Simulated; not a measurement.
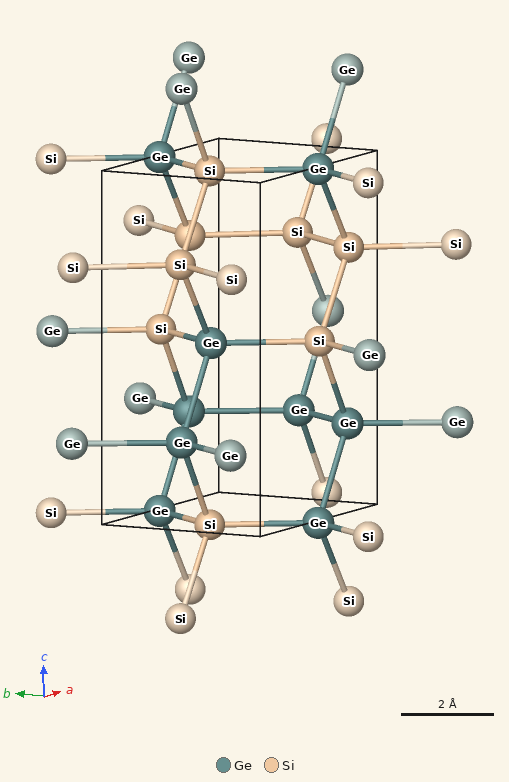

*The input geometry (ball-and-stick view of the cell of the calculation, set on other vectors, seen at an oblique angle; neighbours outside the cell are drawn fainter).*

Near neighbours in the crystal (not all of them lie inside the picture): Ge has 1 Ge at 2.45 Å and 3 Si at 2.40 to 2.41 Å; Ge has 3 Ge at 2.43 to 2.45 Å and 1 Si at 2.39 Å; Si has 3 Ge at 2.39 to 2.40 Å and 1 Si at 2.35 Å; Si has 1 Ge at 2.41 Å and 3 Si at 2.35 to 2.37 Å.

## GeSi: single-point calculation

- system: GeSi (P2₁/m, 8 atoms in the cell)
- method: DFT, PBEsol, plane waves, PAW, no spin polarisation

The structure derives from an entry of the Crystallography Open Database.

## Output
```
Warning: basis.ecutwfc = 350 eV is below the records' recommended 420 eV, and the density's cutoff is lower with it unless basis.ecutrho_ratio is high enough to keep the records' density cutoff: compare with a run at a higher cutoff
Engine: dft, aarch64-unknown-linux-gnu
Pseudopotentials: kind: paw
Pseudopotential: Ge, paw, valence charge 14, recommended cutoff 420 eV (normal), Ge.paw
Pseudopotential: Si, paw, valence charge 4, recommended cutoff 420 eV (normal), Si.paw
Functional definition: PBEsol
  exchange = pbesol_x
  correlation = pbesol_c
Crystal: 8 atoms, lattice volume = 170.391 Å³
Basis set: ecut = 350 eV, 2513 PW (Γ), exchange–correlation on 48×72×96 points (8 copies of the dense FFT grid, shifted against one another)
Bands: 44, of which v1, the nominal top of the filled ones, is band 36 counted from 1 (35 counted from 0)
Symmetry: 1 space group operations
k-points: 184 of 360 (time reversal used)
Non-local potential: Ge, projectors of the file, l = 0: 2, l = 1: 2, l = 2: 3, l = 3: 1
Non-local potential: Si, projectors of the file, l = 0: 2, l = 1: 2, l = 2: 2
PAW form: soft (Blöchl's): semilocal exchange-correlation on the pseudo side does not see the compensation charge
PAW frozen core: Ge, regenerated for the run's functional, and the local potential with it (the file was generated under x = pbe(κ = 0.804, μ = 0.2195149727645171), c = pbe(β = 0.06672455060314922))
PAW frozen core: Si, regenerated for the run's functional, and the local potential with it (the file was generated under x = pbe(κ = 0.804, μ = 0.2195149727645171), c = pbe(β = 0.06672455060314922))
PAW one-centre angular grid: Ge, 590 points (default); XC on 64 Gauss nodes
PAW one-centre angular grid: Si, 110 points (default); XC on 64 Gauss nodes
Initial density: superposition of atomic densities (neutral atoms: chi_scale 0, normalization atom), corrected by the library's trained network
Initial wavefunctions: pseudopotential atomic-orbital guess
Functional: x = pbesol(κ = 0.804, μ = 0.12345679012345678), c = pbesol(β = 0.046)
SCF iter   1: F=—  HF=-19499.827978 eV  |F-HF|=—  |Δ(HF+E_count)|=         —  Δρ=2.73e-3  dr2=1.68e-2  ethr=1.77e-3  ⟨swp⟩=6.5  Hψ=32425  notcnv=0
preconditioner: auto → Resta (q_TF=auto, 2.363 Å⁻¹)  ε∞=5.0  [insulator: Δε(μ)=0.400 eV  Ē_g=8.008 eV  σ=0.100 eV  W_gap=1.00  n_scr=38 (ndim 8)  ℏωp=16.1 eV  f_vac=0.006  D(μ)=0.00/eV (n_scr^D=0)  ε∞_Penn≈5.0]
SCF iter   2: F=—  HF=-19499.822149 eV  |F-HF|=—  |Δ(HF+E_count)|=   5.83e-3  Δρ=1.62e-3  dr2=5.71e-3  ethr=2.34e-5  ⟨swp⟩=1.5  Hψ=10613  notcnv=0  defer=2
SCF iter   3: F=—  HF=-19499.821512 eV  |F-HF|=—  |Δ(HF+E_count)|=   6.37e-4  Δρ=4.88e-4  dr2=4.60e-4  ethr=7.94e-6  ⟨swp⟩=2.0  Hψ=14137  notcnv=0  defer=2
SCF iter   4: F=—  HF=-19499.821470 eV  |F-HF|=—  |Δ(HF+E_count)|=   4.19e-5  Δρ=2.19e-4  dr2=1.11e-4  ethr=6.39e-7  ⟨swp⟩=2.0  Hψ=14198  notcnv=0  defer=2
SCF iter   5: F=—  HF=-19499.821414 eV  |F-HF|=—  |Δ(HF+E_count)|=   5.61e-5  Δρ=7.86e-5  dr2=1.04e-5  ethr=1.54e-7  ⟨swp⟩=2.0  Hψ=14198  notcnv=0  defer=2
SCF iter   6: F=—  HF=-19499.821652 eV  |F-HF|=—  |Δ(HF+E_count)|=   2.37e-4  Δρ=1.64e-5  dr2=3.78e-7  ethr=1.44e-8  ⟨swp⟩=2.0  Hψ=10589  notcnv=0  defer=2
SCF iter   7: F=-19499.821652 eV  HF=-19499.821652 eV  |F-HF|=5.25e-8  |Δ(HF+E_count)|=   4.58e-7  Δρ=4.52e-6  dr2=3.64e-8  ethr=1.39e-10  ⟨swp⟩=8.7  Hψ=35074  notcnv=0
SCF 1 converged in 7 iterations: F = -19499.821652 eV  dr2 = 3.64e-8
  greatest PAW one-centre occupation: 0.998 electrons in one spin orbital (limit 2), on the Ge atom at site 2 (counted from 0), in its partial waves of l = 2
SCF converged after 7 iterations
Free energy (F): -19499.821652 eV
Harris-Foulkes:  -19499.821652 eV  (|F-HF|=5.25e-8)
Internal energy: -19499.821639 eV  (E = F + TS)
E sigma→0 (E₀):  -19499.821645 eV
Entropy (-TS):   -0.000013 eV (-0.002 meV/atom)
Fermi energy:    7.619503 eV
--- Per-component energies (eV) ---
  E_band       = -616.478826
  E_kinetic    = 607.086199
  E_local      = -11630.398426  (includes V_loc(G=0)·N_el)
  E_nonlocal   = 1787.504600
  E_hartree    = 5167.022110
  E_xc         = -518.566971
  E_vxc        = -446.281662  (∫ρ·V_xc dr)
  E_paw        = -9914.747394  (= ΣΔE_a)
  E_vpaw       = -1268.451275  (= ΣTr[D̂ρ^β])
  E_aug_tail   = 0.008807  (compensation charges beyond the density's cutoff)
  E_ewald      = -5001.528551
  E_core_change = 3.797988  (= ΣΔE_core)
  E_smearing   = -0.000013  (= −TS)
  E_closure    = -0.000000  (closes the sum)
  Σ components = -19499.821652   (vs F -19499.821652, Δ=0.00e0)
--- Forces (eV/Å), atoms counted from 1 ---
  atom   1  Ge     0.00000001    -0.00053076    -0.00072386
  atom   2  Ge    -0.00000001     0.00091975     0.00184671
  atom   3  Ge     0.00000001    -0.00091946    -0.00184660
  atom   4  Ge    -0.00000001     0.00053069     0.00072376
  atom   5  Si     0.00000000    -0.00081501     0.00116312
  atom   6  Si    -0.00000002     0.00045988    -0.00021770
  atom   7  Si     0.00000002    -0.00046022     0.00021731
  atom   8  Si     0.00000000     0.00081520    -0.00116279
  max |Σ_I F_I| component: 6.91e-8 eV/Å
--- Stress (GPa, compression-positive) ---
        0.019766       0.000000      -0.000000
        0.000000       0.024079      -0.006436
       -0.000000      -0.006436       0.020481
  P = ⅓ Tr σ = 0.0214 GPa (0.214 kbar)
--- Band table (eV; the first three rows and the last of 184) ---
  k-point 0: bands = ["-17.2039", "-17.1712", "-17.1536", "-17.1021", "-17.0937", "-17.0855", "-17.0376", "-17.0298", "-17.0203", "-17.0113", "-17.0097", "-16.9995", "-16.9959", "-16.9892", "-16.9700", "-16.9403", "-16.9373", "-16.9146", "-16.9027", "-16.8772", "-5.0443", "-3.0811", "-3.0440", "-0.9831", "-0.9761", "1.3633", "1.4369", "3.5262", "3.5286", "4.3706", "4.4202", "5.9523", "5.9563", "7.3697", "7.3916", "7.4211", "7.9835", "7.9981", "8.9227", "9.5422", "9.6166", "9.8524", "9.9004", "10.0801"]
  k-point 1: bands = ["-17.2040", "-17.1713", "-17.1536", "-17.1021", "-17.0937", "-17.0856", "-17.0375", "-17.0298", "-17.0205", "-17.0112", "-17.0097", "-16.9995", "-16.9959", "-16.9893", "-16.9700", "-16.9406", "-16.9375", "-16.9146", "-16.9028", "-16.8772", "-4.9879", "-3.6149", "-2.4805", "-1.0172", "-0.9082", "0.6919", "2.2333", "3.0953", "4.0381", "4.1780", "4.4176", "5.5459", "6.3578", "6.6433", "7.1067", "7.3958", "8.0293", "8.5365", "9.2444", "9.3858", "9.7921", "9.9099", "10.0079", "10.4593"]
  k-point 2: bands = ["-17.2040", "-17.1713", "-17.1536", "-17.1020", "-17.0937", "-17.0855", "-17.0374", "-17.0297", "-17.0207", "-17.0111", "-17.0097", "-16.9994", "-16.9958", "-16.9896", "-16.9701", "-16.9406", "-16.9375", "-16.9145", "-16.9028", "-16.8771", "-4.8245", "-4.0887", "-1.9454", "-1.1306", "-0.7132", "0.1191", "2.9014", "3.1679", "3.4773", "4.5505", "4.8678", "5.1812", "5.4778", "6.4667", "6.6977", "7.3219", "8.1503", "8.9125", "9.6137", "9.6705", "10.0424", "10.0742", "10.2614", "10.9317"]
  k-point 183: bands = ["-17.1909", "-17.1909", "-17.1221", "-17.1221", "-17.0633", "-17.0633", "-17.0506", "-17.0506", "-17.0105", "-17.0105", "-17.0032", "-17.0032", "-16.9786", "-16.9786", "-16.9729", "-16.9729", "-16.9397", "-16.9397", "-16.8841", "-16.8841", "-2.5156", "-2.5156", "-2.0685", "-2.0685", "-0.0378", "-0.0378", "0.4050", "0.4050", "3.6548", "3.6548", "3.8568", "3.8568", "5.0810", "5.0810", "5.1882", "5.1882", "9.8719", "9.8719", "10.2913", "10.2913", "10.4910", "10.4910", "10.6587", "10.6587"]
```

This output came from the following input.

## Input
```yaml
crystal:
  lattice:
    - [3.9211689264, 0.0, 0.0]
    - [0.0, -5.5443700838, 0.0016548136]
    - [0.0, 0.0023402598, -7.8375372711]
  atoms:
    - { symbol: Ge, position: [0.0, 0.5055904848, 0.0063834726] }
    - { symbol: Ge, position: [0.5, -0.0051784994, 0.7518680981] }
    - { symbol: Ge, position: [0.0, 0.2551784994, 0.7481319019] }
    - { symbol: Ge, position: [0.5, 0.7444095152, 0.4936165274] }
    - { symbol: Si, position: [0.0, 0.494837012, 0.4940704789] }
    - { symbol: Si, position: [0.5, 0.0049687841, 0.2482938894] }
    - { symbol: Si, position: [0.0, 0.2450312159, 0.2517061106] }
    - { symbol: Si, position: [0.5, 0.755162988, 1.0059295211] }
  symmetry: { detect: false }
basis:
  ecutwfc: "350 eV"
kpoints:
  mp_grid: { grid: [10, 6, 6] }
hamiltonian:
  xc: pbesol
scf:
  occupations: { method: gaussian, width: 0.1 }
output:
  forces: true
  eigenvalues: true
  stress: true
```

Command:
```bash
dft run input.yaml --threads 2 --pin off --max-ram 5120MiB --backend cpu --events-out ev --progress --plain --runs-dir out
```

## Summary

```csv
quantity,value
outcome,converged
space group (tolerance 0.01 Å),P2₁/m (11)
electrons treated,72
free energy,−19499.8217 eV
Fermi energy,7.620 eV
gap on the k-point mesh,0.41 eV
pressure,0.02 GPa
largest force (length of the vector),0.002 eV/Å
hardware,"2 threads of Arm Neoverse V1, 24 GiB of memory available, shared host"
wall time,48 s (CPU time 97 s)
peak memory,0.89 GiB
```

Settings chosen away from the usual ones: crystal.symmetry set to {"detect": false}; basis.ecutwfc set to 350 eV (from 420). These settings are looser than, or depart from, a standard set-up, so the numbers are not reference values for this system. The program warns: the cutoff is below the recommended one.
